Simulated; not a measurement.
## Decaying states in the gap of InGaP2

Wanted: the complex bands of InGaP2 across its gap.

Main program and level: unnamed code; PBE DFT, plane waves, PAW files, in the first sound run; inputs show where later runs differ.

## Step 1: The starting structure

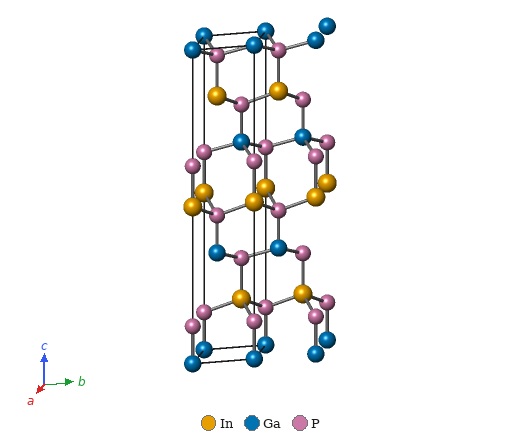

The starting structure, seen slightly off an axis (indium orange, gallium blue, phosphorus pink). 1×2×1 cells are drawn. This picture shows the conventional cell, with its axes. Bonds to atoms that aren't drawn are left out. Some periodic images of atoms are drawn too.

## Step 2: Band edges

The energy window and the wavevectors of the next steps follow from the band edges, so these are searched first, off the mesh as well.

File input.yaml:

```yaml
crystal:
  lattice:
    - [2.0273717651, 1.1705036343, 6.6343427726]
    - [-2.0273717651, 1.1705036343, 6.6343427726]
    - [0.0, -2.3410072687, 6.6343427726]
  atoms:
    - { symbol: In, position: [0.499753, 0.499753, 0.499753] }
    - { symbol: Ga, position: [0.999781, 0.999781, 0.999781] }
    - { symbol: P, position: [0.880425, 0.880425, 0.880425] }
    - { symbol: P, position: [0.370042, 0.370042, 0.370042] }
kpoints:
  mp_grid: { grid: [7, 7, 7] }
  band_path: { path: [VBM, CBM], npoints: 30 }
scf:
  occupations: { method: fixed }
hamiltonian:
  xc: pbe
output:
  eigenvalues: true
```

Started as:

```console
$ dft run input.yaml --threads 2 --pin off --max-ram 4096MiB --backend cpu --events-out ev --progress --plain --runs-dir out
```

Numbers of over 12 decimals in the logs are rounded to 6 here.

Log:

```text
basis.fft_grid_basis auto: the FFT boxes are laid along the combinations [[1, 0, -1], [0, 1, -1], [0, 0, 1]] of the cell's own vectors, 4.055, 4.055 and 7.035 Å long. The dense box has 30×30×48 points. Along the cell's own vectors, as sized, it would have 48×48×48, 2.56 times as many. Of the 6 symmetry operations that the crystal satisfies within crystal.symmetry.tolerance (time reversal apart; of a slab, those that  [...]
Engine: dft, aarch64-unknown-linux-gnu
Pseudopotentials: kind: paw
Pseudopotential: In, paw, valence charge 13, recommended cutoff 420 eV (normal), In.paw
Pseudopotential: Ga, paw, valence charge 13, recommended cutoff 420 eV (normal), Ga.paw
Pseudopotential: P, paw, valence charge 5, recommended cutoff 420 eV (normal), P.paw
Functional definition: PBE
  parameter kappa = 0.804
  parameter beta = 0.066725
  exchange = pbe_x(kappa = kappa, mu = beta*pi^2/3)
  correlation = pbe_c(beta = beta)
Crystal: 4 atoms, lattice volume = 94.462 Å³
Basis set: ecut = 420 eV, 1853 PW (Γ), FFT grids on a1−a3, a2−a3, a3
Bands: 22, of which v1, the nominal top of the filled ones, is band 18 counted from 1 (17 counted from 0)
Symmetry: 6 space group operations
Space group: R3m (ITA 160), of the structure as read, at distance tolerance 4.6e-5 Å
k-points: 44 of 343 (time reversal used)
Non-local potential: In, projectors of the file, l = 0: 2, l = 1: 2, l = 2: 2, l = 3: 2
Non-local potential: Ga, projectors of the file, l = 0: 2, l = 1: 2, l = 2: 3, l = 3: 1
Non-local potential: P, projectors of the file, l = 0: 2, l = 1: 2, l = 2: 2
PAW form: soft (Blöchl's): semilocal exchange-correlation on the pseudo side does not see the compensation charge
PAW one-centre angular grid: In, 590 points (default); XC on 64 Gauss nodes
PAW one-centre angular grid: Ga, 590 points (default); XC on 64 Gauss nodes
PAW one-centre angular grid: P, 110 points (default); XC on 64 Gauss nodes
Initial density: superposition of atomic densities (neutral atoms: chi_scale 0, normalization atom), corrected by the library's trained network
Initial wavefunctions: pseudopotential atomic-orbital guess
Functional: x = pbe(κ = 0.804, μ = 0.219515), c = pbe(β = 0.066725)
SCF iter   1: F=—  HF=-10893.421651 eV  |F-HF|=—  |Δ(HF+E_count)|=         —  Δρ=1.69e-3  dr2=6.64e-3  ethr=1.77e-3  ⟨swp⟩=5.2  Hψ=4101  notcnv=0  defer=81
preconditioner: auto → Resta (q_TF=auto, 2.323 Å⁻¹)  ε∞=3.9  [insulator: Δε(μ)=0.580 eV  Ē_g=13.444 eV  n_scr=22 (ndim 8)  ℏωp=22.9 eV  f_vac=0.020  ε∞_Penn≈3.9]
SCF iter   2: F=—  HF=-10893.416891 eV  |F-HF|=—  |Δ(HF+E_count)|=   4.76e-3  Δρ=9.44e-4  dr2=1.28e-3  ethr=1.85e-5  ⟨swp⟩=2.7  Hψ=2244  notcnv=0  defer=88
SCF iter   3: F=—  HF=-10893.416731 eV  |F-HF|=—  |Δ(HF+E_count)|=   1.61e-4  Δρ=4.02e-4  dr2=2.63e-4  ethr=3.54e-6  ⟨swp⟩=2.0  Hψ=1850  notcnv=0  defer=88
SCF iter   4: F=—  HF=-10893.416752 eV  |F-HF|=—  |Δ(HF+E_count)|=   2.12e-5  Δρ=1.85e-4  dr2=5.03e-5  ethr=7.30e-7  ⟨swp⟩=2.0  Hψ=1806  notcnv=0  defer=86
SCF iter   5: F=—  HF=-10893.416784 eV  |F-HF|=—  |Δ(HF+E_count)|=   3.26e-5  Δρ=7.52e-5  dr2=8.10e-6  ethr=1.40e-7  ⟨swp⟩=3.0  Hψ=1821  notcnv=0  defer=82
SCF iter   6: F=—  HF=-10893.416796 eV  |F-HF|=—  |Δ(HF+E_count)|=   1.16e-5  Δρ=2.32e-5  dr2=7.55e-7  ethr=2.25e-8  ⟨swp⟩=2.0  Hψ=1761  notcnv=0  defer=84
SCF iter   7: F=-10893.416797 eV  HF=-10893.416797 eV  |F-HF|=2.93e-8  |Δ(HF+E_count)|=   1.34e-6  Δρ=6.81e-6  dr2=5.84e-8  ethr=2.78e-10  ⟨swp⟩=6.0  Hψ=5442  notcnv=0
SCF 1 converged in 7 iterations: F = -10893.416797 eV  dr2 = 5.84e-8
  greatest PAW one-centre occupation: 0.994 electrons in one spin orbital (limit 2), on the Ga atom at site 1 (counted from 0), in its partial waves of l = 2
NSCF: frozen V_eff on 32 k-points
NSCF: frozen V_eff on 32 k-points
[...]
SCF converged after 7 iterations
Free energy (F): -10893.416797 eV
Harris-Foulkes:  -10893.416797 eV  (|F-HF|=2.93e-8)
Internal energy: -10893.416797 eV  (E = F + TS)
E sigma→0 (E₀):  -10893.416797 eV
Fermi energy:    6.640882 eV
--- Per-component energies (eV) ---
  E_band       = -124.813836
  E_kinetic    = 497.506217
  E_local      = -3665.217196  (includes V_loc(G=0)·N_el)
  E_nonlocal   = 860.371472
  E_hartree    = 1596.115623
  E_xc         = -406.116903
  E_vxc        = -277.226842  (∫ρ·V_xc dr)
  E_paw        = -7284.156016  (= ΣΔE_a)
  E_vpaw       = -732.483720  (= ΣTr[D̂ρ^β])
  E_aug_tail   = -0.000079  (compensation charges beyond the density's cutoff)
  E_ewald      = -2491.919914
  E_smearing   = -0.000000  (= −TS)
  E_closure    = -0.000000  (closes the sum)
  Σ components = -10893.416797   (vs F -10893.416797, Δ=0.00e0)
--- Band table (eV; the first three rows and the last of 44) ---
  k-point 0: bands = [... 14 lower, 5.4824, 6.4664, 6.6409, 6.6409, 7.1935, 8.2468, 10.4577, 10.4577]
  k-point 1: bands = [... 14 lower, 5.0914, 5.2511, 6.2010, 6.2435, 8.4282, 9.1702, 10.2100, 10.9585]
  k-point 2: bands = [... 14 lower, 3.3365, 4.8338, 5.3377, 5.5606, 8.8440, 9.6323, 10.1918, 11.8231]
  k-point 43: bands = [... 14 lower, 4.6138, 5.3028, 5.4685, 6.1404, 8.7552, 9.7608, 10.1390, 11.2875]
```

The job ended after 11 s (2 threads of Arm Neoverse V2, shared host; peak memory 0.36 GiB; 22 s of CPU time).

Reading the cycles: dr2 is the Hartree energy of the density residual (eV), the measure of convergence; HF is the Harris–Foulkes estimate of the energy, which meets the free energy F at convergence.

This step gave:

```yaml
free_energy: -10893.4168 eV
fermi_energy: 6.641 eV
gap_on_the_k_mesh: 0.5526 eV
gap_on_path: 0.5526 eV, by band count; negative where bands overlap
direct_gap_on_path: 0.5526 eV
edge_places_on_path: 0, 0 1/A along the path
```

Levels at VBM (eV): -6.07, -1.16, -1.16, -0.17, 0.00, 0.00, 0.55, 1.61, 3.82, 3.82.

The searched edges give 0.553 eV, as on the mesh.

## Step 3: Decaying states in the gap

This step: PBE DFT, plane waves, PAW files; complex bands by layer matching along the plane's normal.

The same crystal is laid in a cell whose first two vectors span the (001) plane (indices of the standard conventional cell, whose axes can be ordered otherwise than in the bulk input). At fixed energy and wavevector in the plane the solver finds all kz, real and complex. A few wavevectors are listed, (0, 0) and (0.5, 0) in units of the plane's reciprocal vectors; the slowest state needn't be among them.

File input.yaml:

```yaml
crystal:
  lattice:
    - [4.0547435302, 0.0, 0.0]
    - [2.0273717651, 3.511510903, 0.0]
    - [2.0273717651, 1.1705036343, 6.6343427726]
  atoms:
    - { symbol: In, position: [0.499753, 0.499753, 0.500741] }
    - { symbol: Ga, position: [0.999781, 0.999781, 0.000657] }
    - { symbol: P, position: [0.880425, 0.880425, 0.358725] }
    - { symbol: P, position: [0.370042, 0.370042, 0.889874] }
kpoints:
  mp_grid: { grid: [7, 7, 7] }
scf:
  occupations: { method: fixed }
hamiltonian:
  xc: pbe
output:
  eigenvalues: true
  transmission:
    leads: [[0, 0]]
    kpoints: [[0.0, 0.0], [0.5, 0.0]]
    e_range: [-1.0, 1.55]
    de: 0.06
```

Log:

```text
[...]
Crystal: 4 atoms, lattice volume = 94.462 Å³
Basis set: ecut = 420 eV, 1853 PW (Γ)
Bands: 22, of which v1, the nominal top of the filled ones, is band 18 counted from 1 (17 counted from 0)
Symmetry: 6 space group operations
[...]
k-points: 44 of 343 (time reversal used)
[...]
SCF iter   1: F=—  HF=-10893.421535 eV  |F-HF|=—  |Δ(HF+E_count)|=         —  Δρ=1.68e-3  dr2=6.61e-3  ethr=1.77e-3  ⟨swp⟩=5.2  Hψ=4108  notcnv=0  defer=83
[...]
SCF iter   7: F=-10893.416797 eV  HF=-10893.416797 eV  |F-HF|=2.94e-8  |Δ(HF+E_count)|=   1.31e-6  Δρ=6.70e-6  dr2=5.67e-8  ethr=2.78e-10  ⟨swp⟩=6.0  Hψ=5483  notcnv=0
SCF 1 converged in 7 iterations: F = -10893.416797 eV  dr2 = 5.67e-8
[...]
transmission: 9 of 18 steps passed
transmission: 18 of 18 steps passed
SCF converged after 7 iterations
Free energy (F): -10893.416797 eV
[...]
Internal energy: -10893.416797 eV  (E = F + TS)
E sigma→0 (E₀):  -10893.416797 eV
Fermi energy:    6.640882 eV
[...]
--- Band table (eV; the first three rows and the last of 44) ---
  k-point 0: bands = [... 14 lower, 5.4824, 6.4664, 6.6409, 6.6409, 7.1935, 8.2468, 10.4577, 10.4577]
  k-point 1: bands = [... 14 lower, 5.5122, 5.7466, 6.5787, 6.5787, 7.5245, 8.4781, 10.5462, 10.5462]
  k-point 2: bands = [... 14 lower, 5.5918, 5.5918, 6.4302, 6.4302, 7.7047, 8.8414, 10.7454, 10.7454]
  k-point 43: bands = [... 14 lower, 3.2556, 3.6475, 4.6035, 4.8611, 8.9851, 9.3850, 11.0640, 11.5610]
--- Transmission ---
  basis      : 121 plane waves across, 9 finite elements along
  points     : 2, as listed
  energies   : 43 from -1.000000 to 1.520000 eV about the Fermi level, 0.060000 eV apart; the leads are filled to 0.276302 eV, and channels, transmission and decay are at 0.260000 eV
  crystal 0  : P2In1Ga1, at the sites [0, 0], period 6.6343 Å: whole cells are its period
    offset         : up to 0.0000 Å between an atom of the period and one for which it stands
    channels       : 0.000000e0 a spin
    conductance    : none, the energies end too early or step too widely for 300 K: set another output.transmission.e_range or a lower de, or, where they end at an eighth of basis.ecutwfc, a higher one
    slowest decay  : 0.0558 /Å at (0.0000, 0.0000)
```

It took 14 s on 2 threads; peak memory 0.41 GiB.

Numbers from this step:

- level to which the leads are filled: 0.2763 eV from the Fermi level
- decay constant at the filling level, zone centre: 0.05583 Å⁻¹
- decay constant at the filling level, slowest listed point: 0.0558 Å⁻¹

K parallel (0, 0); values up to 1.5 1/Å, a degenerate pair printed once or twice; energies at which all values exceed this have no row. The Im kz of the slowest decaying states by energy, zero at the highest filled level on the SCF mesh:

```
energy (eV)  decay 1 (Å⁻¹)  decay 2 (Å⁻¹)  decay 3 (Å⁻¹)  decay 4 (Å⁻¹)
    -1.0000           1.17           1.19           1.33              -
    -0.7600          0.167           1.10           1.17           1.37
    -0.5200          0.146           1.03           1.15           1.43
    -0.2200          0.935           1.12              -              -
     0.0200         0.0477         0.0742          0.851           1.10
     0.2600         0.0558          0.244          0.761           1.08
     0.5000         0.0320          0.312          0.661           1.05
     0.7400          0.354          0.542           1.03           1.40
     0.9800          0.380          0.382           1.00           1.35
     1.2200          0.201          0.203          0.396          0.975
     1.5200         0.0795          0.337          0.406          0.940
```

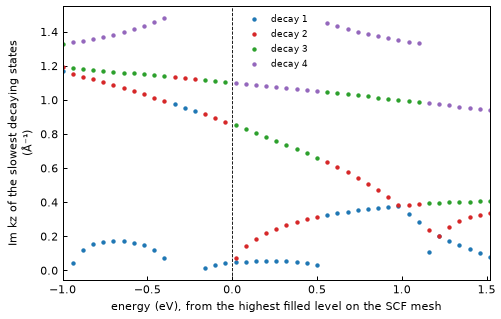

Im kz of the slowest decaying states, plotted against energy.

K parallel (0, 0). Re kz of states that move upwards against energy, zero at the highest filled level on the SCF mesh:

```
energy (eV)  channel 1 (Å⁻¹)  channel 2 (Å⁻¹)  channel 3 (Å⁻¹)
    -1.0000           -0.149            0.341            0.341
    -0.7600           -0.117                -                -
    -0.5200          -0.0835                -                -
    -0.2200           -0.278           -0.278          -0.0267
     0.0200                -                -                -
     0.2600                -                -                -
     0.5000                -                -                -
     0.7400           0.0812                -                -
     0.9800            0.190                -                -
     1.2200                -                -                -
```

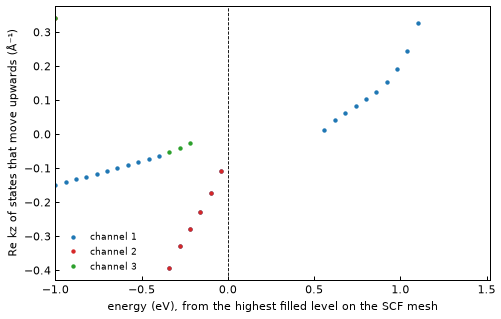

Re kz of states that move upwards, plotted against energy.

K parallel (0.5, 0); values up to 1.5 1/Å, a degenerate pair printed once or twice; energies at which all values exceed this have no row. Table of Im kz of the slowest decaying states by energy, zero at the highest filled level on the SCF mesh:

```
energy (eV)  decay 1 (Å⁻¹)  decay 2 (Å⁻¹)  decay 3 (Å⁻¹)  decay 4 (Å⁻¹)
    -1.0000         0.0568          0.264          0.894              -
    -0.7600          0.107          0.200          0.267          0.855
    -0.5200          0.132          0.267          0.270          0.814
    -0.2200          0.148          0.263          0.324          0.760
     0.0200          0.153          0.256          0.353          0.715
     0.2600          0.152          0.247          0.374          0.666
     0.5000          0.145          0.234          0.389          0.613
     0.7400          0.130          0.217          0.400          0.556
     0.9800          0.103          0.196          0.406          0.490
     1.2200         0.0364          0.168          0.409          0.414
     1.5200          0.114          0.294          0.409              -
```

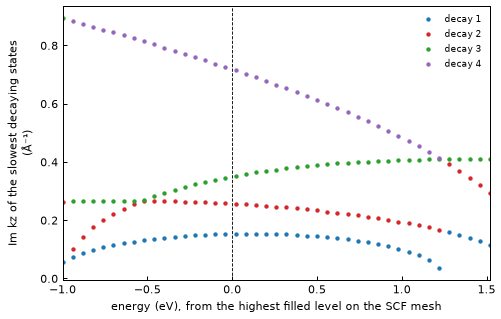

Im kz of the slowest decaying states, plotted against energy.

At the listed wavevectors the last open channel is at -0.04 eV and the next at +0.56 eV on the grid. At +0.26 eV, the grid energy nearest the filling level (the middle of the gap on the SCF mesh), the slowest state at the listed wavevectors decays with κ = 0.0558 Å⁻¹, its amplitude falling by e over 18 Å. Through 1 nm of this crystal that state's transmission falls by exp(−2 × 0.0558 Å⁻¹ × 10 Å) = 0.33.

## Step 4: Decay over the two-dimensional zone

The listed points could miss the slowest state, so one energy near mid-gap is solved on a mesh of 12×12.

input.yaml: that of step 3 with these lines changed.

```diff
@@ -18,6 +18,2 @@
   eigenvalues: true
-  transmission:
-    leads: [[0, 0]]
-    kpoints: [[0.0, 0.0], [0.5, 0.0]]
-    e_range: [-1.0, 1.55]
-    de: 0.06
+  transmission: { leads: [[0, 0]], kmesh: [12, 12], e_range: [0.28, 0.29], de: 0.05 }
```

Log:

```text
[...]
Crystal: 4 atoms, lattice volume = 94.462 Å³
Basis set: ecut = 420 eV, 1853 PW (Γ)
Bands: 22, of which v1, the nominal top of the filled ones, is band 18 counted from 1 (17 counted from 0)
Symmetry: 6 space group operations
[...]
k-points: 44 of 343 (time reversal used)
[...]
SCF iter   1: F=—  HF=-10893.421535 eV  |F-HF|=—  |Δ(HF+E_count)|=         —  Δρ=1.68e-3  dr2=6.61e-3  ethr=1.77e-3  ⟨swp⟩=5.2  Hψ=4108  notcnv=0  defer=83
[...]
SCF iter   7: F=-10893.416797 eV  HF=-10893.416797 eV  |F-HF|=2.94e-8  |Δ(HF+E_count)|=   1.31e-6  Δρ=6.70e-6  dr2=5.67e-8  ethr=2.78e-10  ⟨swp⟩=6.0  Hψ=5483  notcnv=0
SCF 1 converged in 7 iterations: F = -10893.416797 eV  dr2 = 5.67e-8
[...]
transmission: 36 of 171 steps passed
transmission: 72 of 171 steps passed
[...]
transmission: 171 of 171 steps passed
SCF converged after 7 iterations
Free energy (F): -10893.416797 eV
[...]
Internal energy: -10893.416797 eV  (E = F + TS)
E sigma→0 (E₀):  -10893.416797 eV
Fermi energy:    6.640882 eV
[...]
--- Band table (eV; the first three rows and the last of 44) ---
  k-point 0: bands = [... 14 lower, 5.4824, 6.4664, 6.6409, 6.6409, 7.1935, 8.2468, 10.4577, 10.4577]
  k-point 1: bands = [... 14 lower, 5.5122, 5.7466, 6.5787, 6.5787, 7.5245, 8.4781, 10.5462, 10.5462]
  k-point 2: bands = [... 14 lower, 5.5918, 5.5918, 6.4302, 6.4302, 7.7047, 8.8414, 10.7454, 10.7454]
  k-point 43: bands = [... 14 lower, 3.2556, 3.6475, 4.6035, 4.8611, 8.9851, 9.3850, 11.0640, 11.5610]
--- Transmission ---
  basis      : 121 plane waves across, 9 finite elements along
  points     : 19, standing for a mesh of 12 x 12
  energies   : 1 from 0.280000 to 0.280000 eV about the Fermi level; the leads are filled to 0.276302 eV, and channels, transmission and decay are at 0.280000 eV
  crystal 0  : P2In1Ga1, at the sites [0, 0], period 6.6343 Å: whole cells are its period
[...]
channels       : 0.000000e0 a spin
    conductance    : none, crystal 0 has no channel at the energies, or these end too early or step too widely for 300 K: set another output.transmission.e_range or a lower de, or, where they end at an eighth of basis.ecutwfc, a higher one
    slowest decay  : 0.0554 /Å at (0.0000, 0.0000)
```

Run time: 12 s. Hardware: 2 threads; peak memory 0.48 GiB.

Numbers from this step:

- least decay constant on the mesh: 0.0554 Å⁻¹

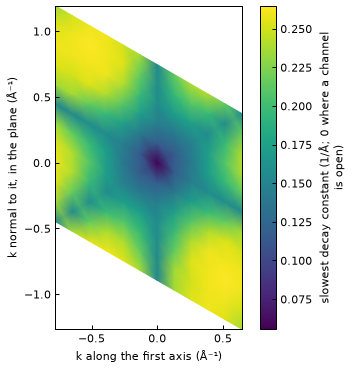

Slowest decay constant (1/Å; 0 where a channel is open) over k1 and k2. At 0.2800 eV from the Fermi level.

The least value on the mesh is 0.0554 Å⁻¹ at +0.28 eV. At that energy the listed points give about 0.0552 Å⁻¹ by interpolation, so the mesh holds no clearly slower state.

(Part 1 of 2 ends here.)

[Logs are printed without paths, hosts, clocks, repeated set-up lines and the standing remarks that a program may print on its own settings, such as how far it seeks lower states.]

[Hosts, paths, dates, database ids (printed as entryN), source tags and the programs' standing remarks are cut or masked in the printed files.]
